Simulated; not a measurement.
# Effective band structure of CuAgO₂

CuAgO₂, monoclinic, space group P2₁/c (No. 14), a = 5.866 Å, b = 2.806 Å, c = 6.077 Å and β = 108.1°. Its primitive cell is twice as large as that of a simpler lattice with four atoms a cell, if the small shifts of its atoms are ignored. The map shows how much of each wave vector k of the small cell the states hold. For this picture levels are drawn 160 meV wide (full width at half height); bright means much weight. Computed with LDA+U (a plane-wave cutoff of 420 eV and 6 × 8 × 4 k-points). Zero is the Fermi level. Labels are those of the small cell's zone, taken as ideal.

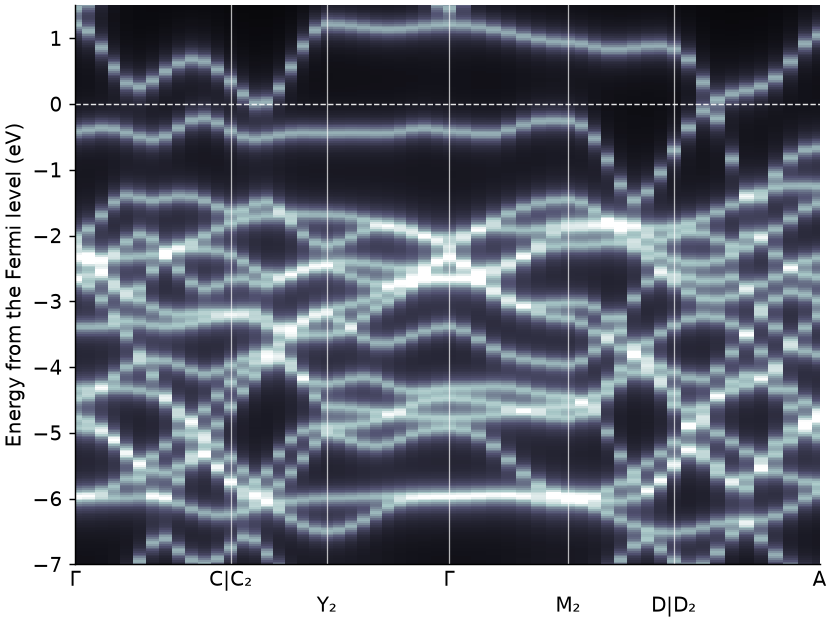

Levels that hold at least 0.8 of a state, those at one energy counted together, carry 98 % of the filled weight down to −5.0 eV, fragments under one half 1 %. So the simple lattice's filled bands show through clearly. Deeper bands aren't counted, and may be mixed less or more.

**Why are some of the bands faint?** The true cell is two times as large, so two wave vectors of the small cell fold onto one, and the distortion mixes their states. A state's shares over them add up to one. A state that is faint here has its weight at the others. Shares near one half mark states that the distortion mixes from the two.

The run ended without moments. A functional of this kind can miss a magnetic order and the gap that comes with it. At this cell the functional itself gives a pressure of −8 GPa. Spin–orbit coupling is left out.

The run (SCF, states at listed k-points, bands and DOS, LDA+U, spin-polarised, CuAgO2, 8 atoms, k-mesh 6×8×4, cutoff 420 eV, dense mesh 6×12×6) took 4.5 min on 4 threads of Arm Neoverse V1, shared host.
